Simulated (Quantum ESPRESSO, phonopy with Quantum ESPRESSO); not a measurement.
# MgS (Niningerite): two roads to the force constants, part 2 of 4

Wanted: force constants of MgS (Niningerite) by two methods.

Quantum ESPRESSO 7.5; DFT LDA, scalar-relativistic, plane waves, PseudoDojo norm-conserving pseudopotentials.

So far. Step 2 (A first look): A gap of 2.6 eV opens on this mesh, so the crystal is taken as an insulator; the start stands at -3.1 GPa. Step 4 (Self-consistent run for the response): The cell stands at -0.015 GPa, close enough for phonons. The relaxed cell has a = 5.132 Å (conventional setting).

### 5. Phonons on a q mesh

Linear response treats each wavevector in the unit cell, with no supercell; the 2×2×2 mesh fixes the range of the force constants to be had.

File ph.in:

```
phonons
 &inputph
    prefix='x',
    outdir='./tmp',
    fildyn='x.dyn',
    tr2_ph=1.0d-18,
    epsil=.true.,
    ldisp=.true.,
    nq1=2,
    nq2=2,
    nq3=2,
 /
```

Run with:

```sh
$ OMP_NUM_THREADS=1 mpirun -n 2 ph.x -nk 2 -in ph.in > ph.out
```

Numbers of over 12 decimals in the logs are rounded to 6 here.

The log of the run:

```text
[banners, grids, parts of the stress and lines that vanish by symmetry left out]
[banner, memory and clock lines left out]
Program PHONON v.7.5

     ./tmp/x.save/

     IMPORTANT: XC functional enforced from input :
     Exchange-correlation= PW
                           (   1   4   0   0   0   0   0)
     Any further DFT definition will be discarded
     Please, verify this is what you really want

     G-vector sticks info

     Reading collected, re-writing distributed wavefunctions in ./tmp/

     Dynamical matrices for ( 2, 2, 2)  uniform grid of q-points
     (   3 q-points):
       N         xq(1)         xq(2)         xq(3)
       1   0.000000000   0.000000000   0.000000000
       2   0.353553391  -0.353553391   0.353553391
       3   0.000000000  -0.707106781   0.000000000

     Number and degeneracy of irreps per q-point
       N         xq(1)         xq(2)         xq(3)   N irreps
       1   0.000000000   0.000000000   0.000000000       2
        3   3
       2   0.353553391  -0.353553391   0.353553391       4
        1   2   1   2
       3   0.000000000  -0.707106781   0.000000000       4
        1   1   2   2

     Calculation of q =    0.0000000   0.0000000   0.0000000

     phonons

     bravais-lattice index     =            0
     lattice parameter (alat)  =       6.8581  a.u.
     unit-cell volume          =     228.0874 (a.u.)^3
     number of atoms/cell      =            2
     number of atomic types    =            2
     kinetic-energy cut-off    =      84.0000  Ry
     charge density cut-off    =     336.0000  Ry
     convergence threshold     =      1.0E-18
     beta                      =       0.7000
     number of iterations used =            4
     Exchange-correlation= PW
                           (   1   4   0   0   0   0   0)

     celldm(1)=    6.85813  celldm(2)=    0.00000  celldm(3)=    0.00000
     celldm(4)=    0.00000  celldm(5)=    0.00000  celldm(6)=    0.00000

     crystal axes: (cart. coord. in units of alat)
               a(1) = ( -0.7071  0.0000  0.7071 )
               a(2) = (  0.0000  0.7071  0.7071 )
               a(3) = ( -0.7071  0.7071  0.0000 )

     reciprocal axes: (cart. coord. in units 2 pi/alat)
               b(1) = ( -0.7071 -0.7071  0.7071 )
               b(2) = (  0.7071  0.7071  0.7071 )
               b(3) = ( -0.7071  0.7071 -0.7071 )

     Atoms inside the unit cell:

     Cartesian axes

     site n.  atom      mass           positions (alat units)
        1  Mg     24.3050   tau(    1) = (    0.00000    0.00000    0.00000  )
        2  S      32.0600   tau(    2) = (   -0.70711    0.70711    0.70711  )

     Computing dynamical matrix for
                    q = (   0.0000000   0.0000000   0.0000000 )

     49 Sym.Ops. (with q -> -q+G )

     G cutoff =  400.3045  (  23589 G-vectors)     FFT grid: ( 45, 45, 45)
     number of k points=    16

     PseudoPot. # 1 for Mg read from file:
     ./pseudo/Mg.upf
     Pseudo is Norm-conserving, Zval = 10.0

     PseudoPot. # 2 for S  read from file:
     ./pseudo/S.upf
     Pseudo is Norm-conserving + core correction, Zval =  6.0

     Mode symmetry, O_h (m-3m)  point group:

     Electric field:
     Dielectric constant
     Born effective charges in two ways

     Atomic displacements:
     There are    2 irreducible representations

     Representation     1      3 modes -  To be done

     Representation     2      3 modes -  To be done

     Alpha used in Ewald sum =   2.8000

     Electric Fields Calculation

      iter #   1   av.it.:   6.8
      thresh= 1.000E-02 alpha_mix =  0.700 |ddv_scf|^2 =  1.791E-07

      [... iterations left out ...]
      iter #   7   av.it.:  13.1
      thresh= 4.695E-10 alpha_mix =  0.700 |ddv_scf|^2 =  2.675E-19

     End of electric fields calculation

          Dielectric constant in cartesian axis

          (       5.855341357      -0.000000000       0.000000000 )
          (      -0.000000000       5.855341357       0.000000000 )
          (       0.000000000       0.000000000       5.855341357 )

          Effective charges (d Force / dE) in cartesian axis without acoustic sum rule applied (asr)

           atom    1  Mg    Mean Z*:        2.30051
      Ex  (        2.30051        0.00000        0.00000 )
      Ey  (        0.00000        2.30051       -0.00000 )
      Ez  (        0.00000       -0.00000        2.30051 )
           atom    2  S     Mean Z*:       -2.38300
      Ex  (       -2.38300       -0.00000       -0.00000 )
      Ey  (        0.00000       -2.38300        0.00000 )
      Ez  (       -0.00000       -0.00000       -2.38300 )

          Effective charges Sum: Mean:       -0.08250
             -0.08250        0.00000       -0.00000
              0.00000       -0.08250       -0.00000
             -0.00000       -0.00000       -0.08250

          Effective charges (d Force / dE) in cartesian axis with asr applied:
           atom    1  Mg    Mean Z*:        2.34176
      E*x (        2.34176        0.00000        0.00000 )
      E*y (        0.00000        2.34176       -0.00000 )
      E*z (        0.00000       -0.00000        2.34176 )
           atom    2  S     Mean Z*:       -2.34176
      E*x (       -2.34176       -0.00000       -0.00000 )
      E*y (       -0.00000       -2.34176        0.00000 )
      E*z (       -0.00000        0.00000       -2.34176 )

     Representation #   1 modes #   1   2   3

     Self-consistent Calculation

      iter #   1   av.it.:   6.6
      thresh= 1.000E-02 alpha_mix =  0.700 |ddv_scf|^2 =  1.190E-07

      [... iterations left out ...]
      iter #   7   av.it.:  13.2
      thresh= 3.770E-10 alpha_mix =  0.700 |ddv_scf|^2 =  2.001E-19

     End of self-consistent calculation

     Convergence has been achieved

     Representation #   2 modes #   4   5   6

     Self-consistent Calculation

      iter #   1   av.it.:   8.7
      thresh= 1.000E-02 alpha_mix =  0.700 |ddv_scf|^2 =  1.679E-06

      [... iterations left out ...]
      iter #   8   av.it.:  13.5
      thresh= 3.213E-10 alpha_mix =  0.700 |ddv_scf|^2 =  3.446E-21

     End of self-consistent calculation

     Convergence has been achieved

     Number of q in the star =    1
     List of q in the star:
          1   0.000000000   0.000000000   0.000000000

          Dielectric constant in cartesian axis

          (       5.855341357      -0.000000000       0.000000000 )
          (      -0.000000000       5.855341357       0.000000000 )
          (       0.000000000       0.000000000       5.855341357 )

          Effective charges (d Force / dE) in cartesian axis without acoustic sum rule applied (asr)

           atom    1  Mg    Mean Z*:        2.30051
      Ex  (        2.30051        0.00000        0.00000 )
      Ey  (        0.00000        2.30051       -0.00000 )
      Ez  (        0.00000       -0.00000        2.30051 )
           atom    2  S     Mean Z*:       -2.38300
      Ex  (       -2.38300       -0.00000       -0.00000 )
      Ey  (        0.00000       -2.38300        0.00000 )
      Ez  (       -0.00000       -0.00000       -2.38300 )

          Effective charges Sum: Mean:       -0.08250
             -0.08250        0.00000       -0.00000
              0.00000       -0.08250       -0.00000
             -0.00000       -0.00000       -0.08250

          Effective charges (d Force / dE) in cartesian axis with asr applied:
           atom    1  Mg    Mean Z*:        2.34176
      E*x (        2.34176        0.00000        0.00000 )
      E*y (        0.00000        2.34176       -0.00000 )
      E*z (        0.00000       -0.00000        2.34176 )
           atom    2  S     Mean Z*:       -2.34176
      E*x (       -2.34176       -0.00000       -0.00000 )
      E*y (       -0.00000       -2.34176        0.00000 )
      E*z (       -0.00000        0.00000       -2.34176 )

          Effective charges (d P / du) in cartesian axis

           atom      1Mg
      Px  (        2.30053       -0.00000        0.00000 )
      Py  (       -0.00000        2.30053        0.00000 )
      Pz  (        0.00000        0.00000        2.30053 )
           atom      2S
      Px  (       -2.38301        0.00000       -0.00000 )
      Py  (        0.00000       -2.38301        0.00000 )
      Pz  (       -0.00000        0.00000       -2.38301 )

     Diagonalizing the dynamical matrix

     q = (    0.000000000   0.000000000   0.000000000 )

 **************************************************************************
     freq (    1) =       0.080450 [THz] =       2.683522 [cm-1]
     freq (    2) =       0.080450 [THz] =       2.683522 [cm-1]
     freq (    3) =       0.080450 [THz] =       2.683522 [cm-1]
     freq (    4) =       7.524202 [THz] =     250.980350 [cm-1]
     freq (    5) =       7.524202 [THz] =     250.980350 [cm-1]
     freq (    6) =       7.524202 [THz] =     250.980350 [cm-1]
 **************************************************************************

     Mode symmetry, O_h (m-3m)  point group:

     freq (   1-   3) =          2.7  [cm-1]   --> T_1u G_15  G_4- I
     freq (   4-   6) =        251.0  [cm-1]   --> T_1u G_15  G_4- I

     Calculation of q =    0.3535534  -0.3535534   0.3535534
     [... set-up and bands at k+q left out ...]

     Mode symmetry, D_3d (-3m)  point group:

     Atomic displacements:
     There are    4 irreducible representations

     Representation     1      1 modes -  To be done

     Representation     2      2 modes -  To be done

     Representation     3      1 modes -  To be done

     Representation     4      2 modes -  To be done

     Message from routine init_vloc:
     Interpolation table for Vloc re-allocated

     Alpha used in Ewald sum =   2.8000

     Representation #   1 mode #   1

     Self-consistent Calculation

      iter #   1   av.it.:   6.6
      thresh= 1.000E-02 alpha_mix =  0.700 |ddv_scf|^2 =  5.892E-05

      [... iterations left out ...]
      iter #   9   av.it.:  10.6
      thresh= 2.020E-10 alpha_mix =  0.700 |ddv_scf|^2 =  9.558E-21

     End of self-consistent calculation

     Convergence has been achieved

     Representation #   2 modes #   2   3

     Self-consistent Calculation

[...]
[... iterations left out ...]
[...]
End of self-consistent calculation

     Convergence has been achieved

     Representation #   3 mode #   4

     Self-consistent Calculation

[...]
[... iterations left out ...]
[...]
End of self-consistent calculation

     Convergence has been achieved

     Representation #   4 modes #   5   6

     Self-consistent Calculation

[...]
[... iterations left out ...]
[...]
End of self-consistent calculation

     Convergence has been achieved

     Number of q in the star =    4
     List of q in the star:
          1   0.353553391  -0.353553391   0.353553391
          2   0.353553391   0.353553391  -0.353553391
          3  -0.353553391  -0.353553391  -0.353553391
          4   0.353553391  -0.353553391  -0.353553391

     Diagonalizing the dynamical matrix

     q = (    0.353553391  -0.353553391   0.353553391 )

 **************************************************************************
     freq (    1) =       5.517899 [THz] =     184.057304 [cm-1]
     freq (    2) =       5.517899 [THz] =     184.057304 [cm-1]
     freq (    3) =       6.288651 [THz] =     209.766829 [cm-1]
     freq (    4) =       6.288651 [THz] =     209.766829 [cm-1]
     freq (    5) =       8.968847 [THz] =     299.168545 [cm-1]
     freq (    6) =      11.020690 [THz] =     367.610645 [cm-1]
 **************************************************************************

     Mode symmetry, D_3d (-3m)  point group:

     freq (   1-   2) =        184.1  [cm-1]   --> E_g  L_3
     freq (   3-   4) =        209.8  [cm-1]   --> E_u  L_3'
     freq (   5-   5) =        299.2  [cm-1]   --> A_1g L_1
     freq (   6-   6) =        367.6  [cm-1]   --> A_2u L_2'

     Calculation of q =    0.0000000  -0.7071068   0.0000000
     [... set-up and bands at k+q left out ...]

     Mode symmetry, D_4h(4/mmm) point group:

     Atomic displacements:
     There are    4 irreducible representations

     Representation     1      1 modes -  To be done

     Representation     2      1 modes -  To be done

     Representation     3      2 modes -  To be done

     Representation     4      2 modes -  To be done

     Alpha used in Ewald sum =   2.8000

     Representation #   1 mode #   1

     Self-consistent Calculation

[...]
[... iterations left out ...]
[...]
End of self-consistent calculation

     Convergence has been achieved

     Representation #   2 mode #   2

     Self-consistent Calculation

[...]
[... iterations left out ...]
[...]
End of self-consistent calculation

     Convergence has been achieved

     Representation #   3 modes #   3   4

     Self-consistent Calculation

      iter #   1   av.it.:   6.7
      thresh= 1.000E-02 alpha_mix =  0.700 |ddv_scf|^2 =  7.377E-07

      [... iterations left out ...]
      iter #   8   av.it.:  12.8
      thresh= 1.153E-10 alpha_mix =  0.700 |ddv_scf|^2 =  1.431E-20

     End of self-consistent calculation

     Convergence has been achieved

     Representation #   4 modes #   5   6

     Self-consistent Calculation

      iter #   1   av.it.:   8.7
      thresh= 1.000E-02 alpha_mix =  0.700 |ddv_scf|^2 =  5.879E-06

      [... iterations left out ...]
      iter #   8   av.it.:  13.1
      thresh= 7.412E-10 alpha_mix =  0.700 |ddv_scf|^2 =  2.385E-20

     End of self-consistent calculation

     Convergence has been achieved

     Number of q in the star =    3
     List of q in the star:
          1   0.000000000  -0.707106781   0.000000000
          2  -0.707106781   0.000000000  -0.000000000
          3  -0.000000000  -0.000000000   0.707106781

     Diagonalizing the dynamical matrix

     q = (    0.000000000  -0.707106781   0.000000000 )

 **************************************************************************
     freq (    1) =       3.738985 [THz] =     124.719131 [cm-1]
     freq (    2) =       3.738985 [THz] =     124.719131 [cm-1]
     freq (    3) =       5.550090 [THz] =     185.131083 [cm-1]
     freq (    4) =       8.314615 [THz] =     277.345694 [cm-1]
     freq (    5) =       8.314615 [THz] =     277.345694 [cm-1]
     freq (    6) =       9.391316 [THz] =     313.260585 [cm-1]
 **************************************************************************

     Mode symmetry, D_4h(4/mmm) point group:

     freq (   1-   2) =        124.7  [cm-1]   --> E_u  X_5' M_5'
     freq (   3-   3) =        185.1  [cm-1]   --> A_2u X_4' M_4'
     freq (   4-   5) =        277.3  [cm-1]   --> E_u  X_5' M_5'
     freq (   6-   6) =        313.3  [cm-1]   --> A_2u X_4' M_4'
```

It took 4.8 min on 2 MPI ranks of Intel Xeon Platinum 8375C at 2.90GHz (Ice Lake), shared host.

This step gave:

* miss of the charge sum rule: 0.08249 e
* largest acoustic frequency at the zone centre before the sum rule: 2.68 cm⁻¹
* highest optical zone-centre mode (no LO-TO term): 251.0 cm⁻¹
* lowest optical zone-centre mode: 251.0 cm⁻¹
* mean high-frequency dielectric constant: 5.855
* largest Born charge in size (third of the trace): 2.383 e
* lowest mode on the q mesh (acoustic ones at the zone centre apart): 124.7 cm⁻¹

Frequencies (cm⁻¹) at each irreducible wavevector; negative means imaginary. Frequencies by wavevector:

```tsv
q (fractions)	star	mode 1	mode 2	mode 3	mode 4	mode 5	mode 6
0 0 0	1	2.68	2.68	2.68	251	251	251
0 0 -0.5	4	184.1	184.1	209.8	209.8	299.2	367.6
0 -0.5 -0.5	3	124.7	124.7	185.1	277.4	277.4	313.3
```

Born charge (rows field, columns displacement), before the sum rule (e), principal values of the symmetric part by kind of site:

```tsv
atom	atoms with these values	low	middle	high	mean
Mg1	1	2.30	2.30	2.30	2.30
S2	1	-2.38	-2.38	-2.38	-2.38
```

In full for Mg1:

```
2.30 0.00 0.00
0.00 2.30 0.00
0.00 0.00 2.30
```

High-frequency dielectric tensor:

```
5.86 0.00 0.00
0.00 5.86 0.00
0.00 0.00 5.86
```

The acoustic modes at Γ come out as far as 2.7 cm⁻¹ from zero, where they should vanish, a small numerical error; the Born charges miss their sum rule by 0.082 e, too much: mesh or cutoff is short for the field response.

### 6. Force constants in real space

The dynamical matrices of the mesh are Fourier-transformed to force constants in real space, after the long-range dipole part is taken out.

File q2r.in:

```
 &input
    fildyn='x.dyn',
    zasr='simple',
    flfrc='x.fc',
 /
```

Run with:

```sh
$ q2r.x < q2r.in > q2r.out
```

The log of the run:

```text
[banners, grids, parts of the stress and lines that vanish by symmetry left out]
[banner, memory and clock lines left out]
Program Q2R v.7.5

  reading grid info from file x.dyn0

  reading force constants from file x.dyn1
 macroscopic fields = T
   5.85534  -0.00000   0.00000
  -0.00000   5.85534   0.00000
[...]
na=            1
[...]
na=            2
[...]
0.00000  -2.38300   0.00000
  -0.00000  -0.00000  -2.38300
  alpha Ewald:    1.191382
  nqs=            1
 q=   0.00000000  0.00000000  0.00000000
  reading force constants from file x.dyn2
  alpha Ewald:    1.191382
  nqs=            4
 q=   0.35355339 -0.35355339  0.35355339
[...]
reading force constants from file x.dyn3
  alpha Ewald:    1.191382
  nqs=            3
[...]
q=  -0.70710678  0.00000000 -0.00000000
 q=  -0.00000000 -0.00000000  0.70710678

      q-space grid ok, #points =    8

      fft-check warning: sum of imaginary terms = 2.264102E-09
```

Run time: 0.62 s. Hardware: 1 thread.

### 7. Interpolated phonon bands

From the force constants any wavevector is cheap; points of the mesh come back as solved, but for the sum rule and, in polar crystals, the LO-TO term at Γ; the rest is interpolation.

File matdyn.in:

```
 &input
    asr='simple',
    flfrc='x.fc',
    flfrq='x.freq',
    flvec='x.modes',
    q_in_band_form=.true.,
    q_in_cryst_coord=.true.,
 /
8
  0.0000000   0.0000000   0.0000000  12  ! GAMMA
 -0.0000000   0.5000000   0.5000000  12  ! X
 -0.0000000   0.6250000   0.3750000   1  ! U
 -0.3750000   0.3750000   0.0000000  12  ! K
  0.0000000   0.0000000   0.0000000  12  ! GAMMA
 -0.0000000   0.5000000   0.0000000  12  ! L
 -0.2500000   0.5000000   0.2500000  12  ! W
 -0.0000000   0.5000000   0.5000000   1  ! X
```

Run with:

```sh
$ matdyn.x -in matdyn.in > matdyn.out
```

The log of the run:

```text
[banner, memory and clock lines left out]
Program MATDYN v.7.5

 mass for atomic type   1 not given; uses mass from file x.fc
 mass for atomic type   2 not given; uses mass from file x.fc
```

Elapsed: 0.61 s, on 1 thread.

Numbers from this step:

* lowest frequency on the path: 0 cm⁻¹

Matdyn.x, sum rule simple. The phonon branches at the labelled points (cm⁻¹):

```tsv
point	branch 1	branch 2	branch 3	branch 4	branch 5	branch 6
Γ	0	0	0	251	251	402
X	125	125	185	277	277	313
U	135	180	214	257	289	307
jump to K	135	180	214	257	289	307
Γ	0	0	0	251	251	402
L	184	184	210	210	299	368
W	167	167	227	231	300	300
X	125	125	185	277	277	313
```

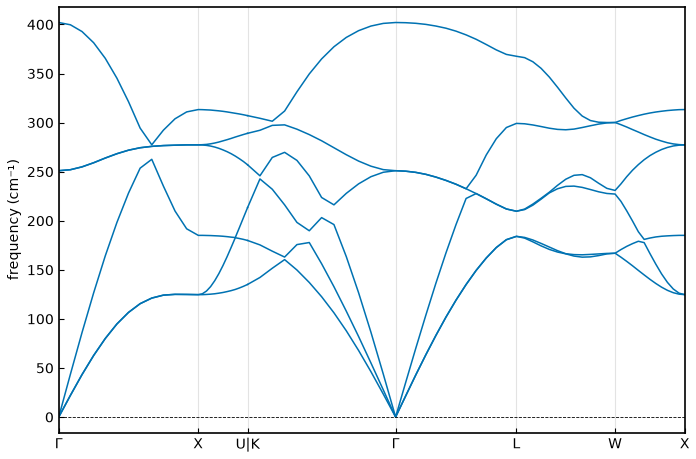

Phonon branches along the path.

All branches are real along the path.

### 8. Density of states

Sums over the zone need many more wavevectors than were solved, so the interpolation is sampled on a dense mesh.

File matdyn.in:

```
 &input
    asr='simple',
    flfrc='x.fc',
    dos=.true.,
    fldos='x.dos',
    nk1=15,
    nk2=15,
    nk3=15,
    deltaE=1.0,
 /
```

Run with:

```sh
$ matdyn.x -in matdyn.in > matdyn.out
```

The log of the run:

```text
[banner, memory and clock lines left out]
Program MATDYN v.7.5

 mass for atomic type   1 not given; uses mass from file x.fc
 mass for atomic type   2 not given; uses mass from file x.fc
```

It took 4.2 s on 1 thread.

Numbers from this step:

```yaml
share_of_modes_beyond_3i_cm_minus1_on_the_dense_interpolated_mesh: 0
zero_point_energy_per_atom: 42.56 meV
heat_capacity_at_300_k: 22.42 J/(mol atoms K)
vibrational_entropy_at_300_k: 25.30 J/(mol atoms K)
```

The phonon density of states has structure finer than the step of the table below, so its rows give means over 20 cm⁻¹, whole bins alone (the curve runs from 0 to 402 cm⁻¹). Peaks (cm⁻¹: height): total 158.0: 0.0356, 178.0: 0.0400, 210.0: 0.0307, 270.0: 0.0359, 294.0: 0.0668, 306.0: 0.0398; Mg 158.0: 0.0171, 174.0: 0.0199, 210.0: 0.0171, 252.0: 0.0165, 294.0: 0.0247, 306.0: 0.0214; S 158.0: 0.0185, 180.0: 0.0208, 210.0: 0.0136, 270.0: 0.0204, 294.0: 0.0421, 306.0: 0.0184.

Tetrahedra. The phonon density of states by wavenumber; means over each step; values in 1/cm⁻¹/cell:

```tsv
wavenumber (cm⁻¹)	total	Mg	S
20	4.8e-5	2.1e-5	2.8e-5
40	3.9e-4	1.6e-4	2.3e-4
60	0.00117	4.9e-4	6.8e-4
80	0.00243	1.0e-3	0.00143
100	0.00471	0.00191	0.00280
120	0.0118	0.00511	0.00666
140	0.0255	0.0120	0.0135
160	0.0275	0.0128	0.0146
180	0.0308	0.0145	0.0163
200	0.0205	0.0111	0.00942
220	0.0243	0.0122	0.0121
240	0.0199	0.0102	0.00976
260	0.0334	0.0154	0.0180
280	0.0302	0.0129	0.0173
300	0.0332	0.0148	0.0184
320	0.0103	0.00776	0.00259
340	0.00825	0.00659	0.00166
360	0.00829	0.00640	0.00189
380	0.00553	0.00368	0.00186
```

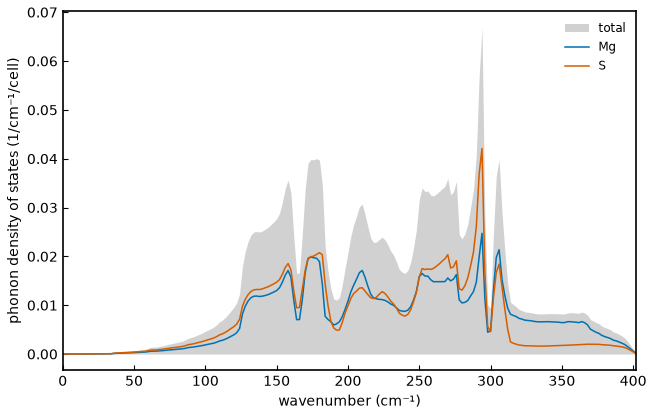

Phonon density of states, plotted against wavenumber.

Harmonic thermodynamic functions per atom, summed over the density of states scaled to three modes an atom; melting is ignored. Thermodynamic functions:

```tsv
T (K)	F_vib (meV/atom)	S (J/mol-atom/K)	C_V (J/mol-atom/K)
0	42.56	0	0
50	42.46	0.918	2.984
100	40.88	5.626	11.4
200	29.16	16.69	19.8
300	7.19	25.3	22.42
400	-22.6	31.91	23.47
500	-58.52	37.21	23.98
600	-99.43	41.62	24.27
700	-144.6	45.37	24.45
800	-193.3	48.64	24.56
900	-245.3	51.54	24.64
1000	-300	54.14	24.7
```

At 300 K the heat capacity has reached 90 % of the Dulong-Petit value.

[end of part 2 of 4]

[Host names and launcher messages were left out of these logs when they were recorded.]

[Logs are printed without paths, hosts, clocks, repeated set-up lines and the standing remarks that a program may print on its own settings, such as how far it seeks lower states.]

[Hosts, paths, dates, database ids (printed as entryN), source tags and the programs' standing remarks are cut or masked in the printed files.]
